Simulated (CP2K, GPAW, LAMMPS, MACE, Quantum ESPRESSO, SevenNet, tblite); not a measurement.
# Which site? Ge in place of Si in amorphous 57SiO2-30PbO-13Na2O (mol %) (62 atoms), by several methods

At which of several sites of amorphous 57SiO2-30PbO-13Na2O (mol %) (62 atoms) does Ge in place of Si cost least, and do cheaper methods find the same site as plane waves?

Results are calculated, not measured.

## (1) Set-up

The cell holds 62 atoms (13 Si, 7 Pb, 6 Na and 36 O), with edges of 9.57, 9.57 and 9.57 Å. Recipe: 62 atoms (13 Si, 7 Sr, 6 Na, 36 O) placed at random at 3.29 g/cm³, melted at 5000 K for 10 ps at fixed volume with the Morse and Coulomb pair potential with partial charges (Pedone, Malavasi, Menziani, Cormack and Segre, J. Phys. Chem. B 110, 11780 (2006)). Quenched from 5000 K to 300 K at 10 K/ps and fixed volume, held 5 ps, then minimised at fixed cell. Then Sr was replaced by Pb and the cell scaled by 1.008 (the potential has no terms for the new elements, so the cell is a start for a DFT relaxation). Then the atoms were relaxed with MACE MPA-0 medium in the fixed cell.

## (2) The reference input

Quantum ESPRESSO 7.5: Kohn-Sham DFT, PBE, SSSP efficiency 1.3.0 pseudopotentials, plane waves. Its input, pw.in, for the unchanged cell:

```
&control
  calculation = 'scf'
  pseudo_dir = './pseudo'
  outdir = './tmp'
  disk_io = 'none'
  tprnfor = .true.
  tstress = .true.
/
&system
  ibrav = 0
  nat = 62
  ntyp = 4
  ecutwfc = 60
  ecutrho = 480
  nosym = .true.
  occupations = 'smearing'
  smearing = 'fd'
  degauss = 0.003675
/
&electrons
  conv_thr = 3.1e-07
  electron_maxstep = 100
  mixing_beta = 0.4
  mixing_mode = 'plain'
  diagonalization = 'david'
/
ATOMIC_SPECIES
Si 28.085 Si.upf
Pb 207.200 Pb.upf
Na 22.990 Na.upf
O 15.999 O.upf
CELL_PARAMETERS angstrom
9.56602 0.00000 0.00000
0.00000 9.56602 0.00000
0.00000 0.00000 9.56602
ATOMIC_POSITIONS crystal
Si 0.02529 0.35479 0.09394
Si 0.32563 0.10300 0.16309
Si 0.34467 0.11334 0.83436
Si 0.29916 0.43002 0.23094
[... 56 atom lines left out ...]
O 0.40310 0.49452 0.11212
O 0.48407 0.05185 0.74974
K_POINTS gamma
```

```console
$ OMP_NUM_THREADS=1 mpirun -np 2 pw.x -in pw.in > output.txt
```

The job ended after 3.6 min (2 MPI ranks of Arm Neoverse V2, shared host; peak memory 2.4 GiB).

It converged with an r.m.s. force component of 0.072 eV/Å and a pressure of 1.4 GPa.

## (3) Levels of theory

The levels share the cells and solve them as single points, though not every level runs every cell. CPU time is summed over a level's finished runs, on a host shared with the other runs, so it is rough; the force column is the median over cells of the r.m.s. difference of force components from the reference.

| level | basis or training data | k-points | runs finished | CPU time | peak memory (GiB) | force difference (meV/Å) |
| --- | --- | --- | --- | --- | --- | --- |
| QE, PBE | plane waves, SSSP efficiency, 60/480 Ry | Γ | 4 of 4 | 30 min | 2.4 | reference |
| CP2K double zeta, PBE | DZVP-MOLOPT-SR, GTH-PBE potentials, 1200 Ry | Γ | 3 of 3 | - | - | 98 |
| GPAW dzp, PBE | dzp orbitals, PAW, h 0.18 Å | Γ | 3 of 3 | - | - | 358 |
| tblite GFN1-xTB | tight binding with its own dispersion term | Γ | 3 of 3 | - | - | 443 |
| MACE MPA-0 medium | trained on PBE(+U) plane-wave data | - | 4 of 4 | - | - | 67 |
| SevenNet l3i5 | trained on PBE(+U) plane-wave data | - | 4 of 4 | - | - | 39 |

The reference's own r.m.s. force component runs from 67 to 72 meV/Å over these cells. MACE MPA-0 medium relaxed the atoms, so in the cells that it relaxed its own forces are small, and its entry isn't an independent test there.

## (4) The sites

Each changed cell was relaxed with MACE MPA-0 medium before the single points. Neighbours are the site's nearest atoms before the change.

```tsv
site	nearest atoms	their mean distance (Å)	atoms within 6 Å	largest move on relaxing (Å)	longest force left in the reference (eV/Å)
Si3	O4	1.65	62	0.15	0.34
Si2	O4	1.65	64	0.22	0.28
Si7	O4	1.65	66	0.19	0.35
```

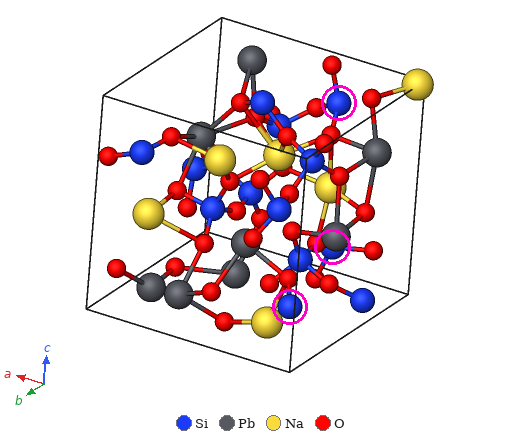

The unchanged cell with the tried sites ringed (silicon blue, lead dark grey, sodium yellow, oxygen red). Some periodic images of atoms are drawn too.

## (5) Site energies

All changed cells hold the same atoms, so within one level their energies compare with no chemical potential. Energies in eV, less that of Si3, the reference's cheapest site; the last column is the largest deviation from the reference once each row's mean is taken off.

```tsv
level	Si3	Si2	Si7	cheapest	largest deviation
QE, PBE	0.00	0.01	0.20	Si3	-
CP2K double zeta, PBE	0.00	0.03	0.27	Si3	0.04
GPAW dzp, PBE	0.00	0.00	0.24	Si2	0.03
tblite GFN1-xTB	0.00	0.47	0.53	Si3	0.27
MACE MPA-0 medium	0.00	-0.03	0.16	Si2	0.03
SevenNet l3i5	0.00	0.04	0.21	Si3	0.01
```

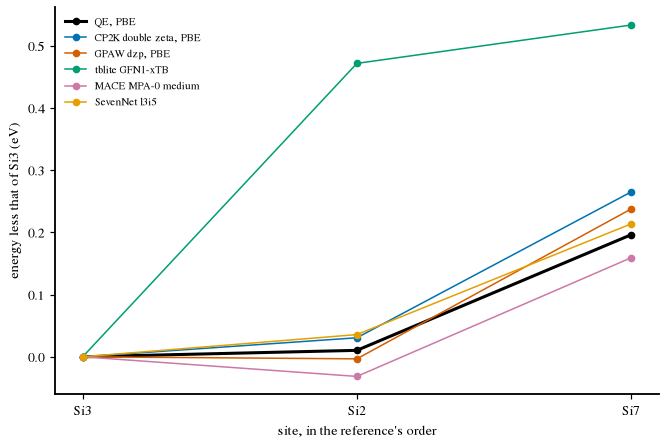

Site energies by level.

## (6) Outcome

In the reference the cheapest site is Si3 (O4) and the dearest Si7 (O4), 0.20 eV higher. 3 of the 5 other levels pick the same cheapest site; GPAW dzp, PBE picks Si2 and MACE MPA-0 medium picks Si2. The two cheapest sites lie only 0.010 eV apart in the reference, so their order is fragile.

SevenNet l3i5 follows the reference most closely (0.01 eV at worst) and tblite GFN1-xTB least (0.27 eV). The other programs at PBE deviate by 0.04 eV at most, the learned potentials by 0.01 to 0.03 eV. The reference's gap of 3.62 eV in the unchanged cell becomes 3.53 eV (Si3), 3.56 eV (Si2) and 3.58 eV (Si7).

**Limits.** The geometries are those of MACE MPA-0 medium; forces of up to 0.35 eV/Å remain in the reference, so relaxing in DFT would lower the energies, by amounts that can differ from site to site. For MACE MPA-0 medium alone these are relaxed energies. Defects interact with their periodic images. Only 3 of the 13 Si sites are compared. Learned potentials don't solve for electrons, so the charge or spin state of a defect can't be set in them. The quench rate of 10 K/ps is many orders above laboratory rates, so the cell is likely richer in defects and strain than a real sample. The reference samples only Γ, in a cell whose shortest periodic width is 10 Å. Spin–orbit coupling is left out, which matters for the levels of the heavy elements. The reference isn't exact: its cutoffs and mesh weren't converged further here. Where levels are smeared, the DFT runs use Fermi–Dirac occupations at 580 K (0.05 eV), and energies are free energies.

[Logs are printed without paths, hosts, clocks, repeated set-up lines and the standing remarks that a program may print on its own settings, such as how far it seeks lower states.]

[Hosts, paths, dates, database ids (printed as entryN), source tags and the programs' standing remarks are cut or masked in the printed files.]
